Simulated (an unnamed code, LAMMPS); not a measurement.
# Settings and their price: amorphous Cd12Hg24S36 (72 atoms)

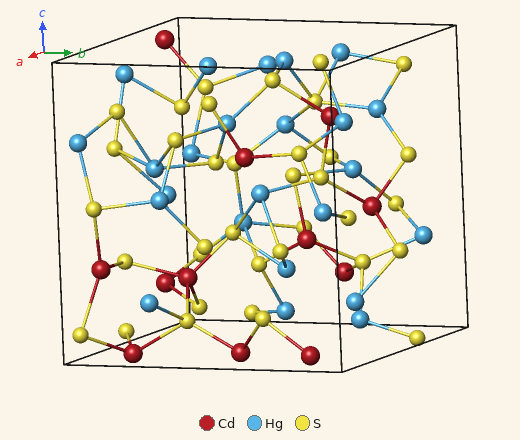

The cell (cadmium red, mercury blue, sulfur yellow).

Density of this cell: 6.45 g/cm³. The cell holds 72 atoms: 12 Cd, 24 Hg and 36 S. Its edges and angles: a = 12.348 Å, b = 12.348 Å, c = 12.348 Å, α = 90.0°, β = 90.0°, γ = 90.0°. 72 atoms (12 Cd, 24 Hg, 36 S) placed at random at 6.45 g/cm³, melted at 2500 K for 10 ps at fixed volume with the Stillinger-Weber II-VI potential (Zhou et al., Phys. Rev. B 88, 085309 (2013)). Quenched from 2500 K to 100 K at 1000 K/ps and fixed volume, held 5 ps, then minimised at fixed cell.

Geometry: as in the input.

Reference run: Kohn-Sham DFT, PBE, PAW (set soft_2, large core), plane waves (unnamed code), cutoff 420 eV, Γ point, fermi-dirac smearing of 0.025 eV.

| Quantity | Value |
| --- | --- |
| r.m.s. force component | 0.3983 eV/Å |
| pressure | -1.703 GPa |
| spacing of highest filled and lowest empty level | 0.0606 eV |
| SCF cycles | 14 |
| time | 48 s on 4 threads of Arm Neoverse V1, shared host |

**Question.** The same geometry is run again with each of these changes. How far do the results move, and how long does each run take?
- cutoff 500 eV
- functional r2SCAN (small core, 500 eV)
- support functions low
- functional BLYP
- cutoff 200 eV
- rPW86 exchange with PBE correlation+rVV10
- small-core PAW
- basis.ecutwfc = "58.8 Ry", basis.precision = "f64" and scf.eigensolver.kind = "davidson"

Differences are against the plane-wave reference (Kohn-Sham DFT, PBE, PAW (set soft_2, large core), plane waves), whose r.m.s. force component is 0.398 eV/Å. Energies are set beside the reference only for runs with its functional, potentials and electron count. The program adds a Pulay correction for the finite basis to its stress, so pressure follows the cutoff otherwise than in a code without one. Times are for 4 threads of Arm Neoverse V1, shared host. The reference's time includes ELF and grids, which some other runs skip.

```
                                                                                     run  Δ force, r.m.s. (meV/Å)  share of r.m.s. force (%)  Δ energy (meV/atom)  Δ pressure (GPa)  cycles     time  host memory (GiB)
                                                                               reference                        -                          -                    -                 -      14     48 s                2.7
                                                                           cutoff 500 eV                    0.174                     0.0438               -0.924           -0.0015      14     57 s                3.3
                                                  functional r2SCAN (small core, 500 eV)                     89.1                       22.4                    -             -1.53      12    2 min                5.9
                                                                   support functions low                    0.845                      0.212                -1.36            0.0098      16  3.5 min                3.4
                                                                         functional BLYP                     82.0                       20.6                    -              3.58      14     46 s                2.7
                                                                           cutoff 200 eV                     64.0                       16.1                 4132           -0.0264      15     19 s                1.1
                                               rPW86 exchange with PBE correlation+rVV10                     93.9                       23.6                    -             0.450      15     70 s                3.1
                                                                          small-core PAW                    0.666                      0.167                    -            0.0101      11     51 s                3.0
basis.ecutwfc = "58.8 Ry", basis.precision = "f64" and scf.eigensolver.kind = "davidson"                    0.278                     0.0698                -1.18           -0.0028      14  4.1 min                6.1
```

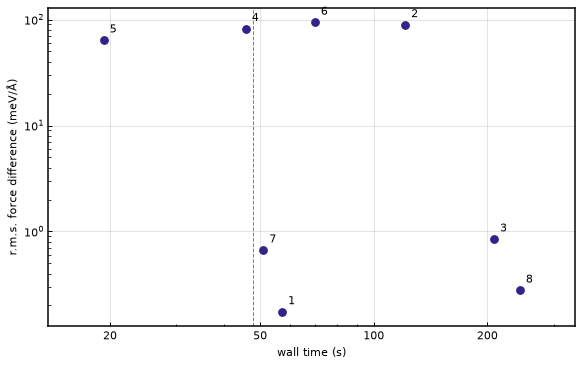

Force difference from the reference against wall time; the dashed line marks the reference's time. Points: 1 cutoff 500 eV; 2 functional r2SCAN (small core, 500 eV); 3 support functions low; 4 functional BLYP; 5 cutoff 200 eV; 6 rPW86 exchange with PBE correlation+rVV10; 7 small-core PAW; 8 basis.ecutwfc = "58.8 Ry", basis.precision = "f64" and scf.eigensolver.kind = "davidson".

Among the changes of functional, dispersion, potentials or spin set against this reference that can be judged, rPW86 exchange with PBE correlation+rVV10 moves the forces most, by 94 meV/Å r.m.s. (24 %). Left aside here: functional r2SCAN (small core, 500 eV) (89 meV/Å). Among numerical settings the force difference runs from 0.17 meV/Å (cutoff 500 eV) to 64 meV/Å (cutoff 200 eV). At 72 atoms the run with support functions low takes roughly 4.3 times the time of plane waves (whose run also made extra analyses, so the like-for-like ratio is larger), in 16 SCF cycles against 14. Differences between support functions and plane waves include what basis error the plane-wave run still has. 

[Logs are printed without paths, hosts, clocks, repeated set-up lines and the standing remarks that a program may print on its own settings, such as how far it seeks lower states.]

[Hosts, paths, dates, database ids (printed as entryN), source tags and the programs' standing remarks are cut or masked in the printed files.]
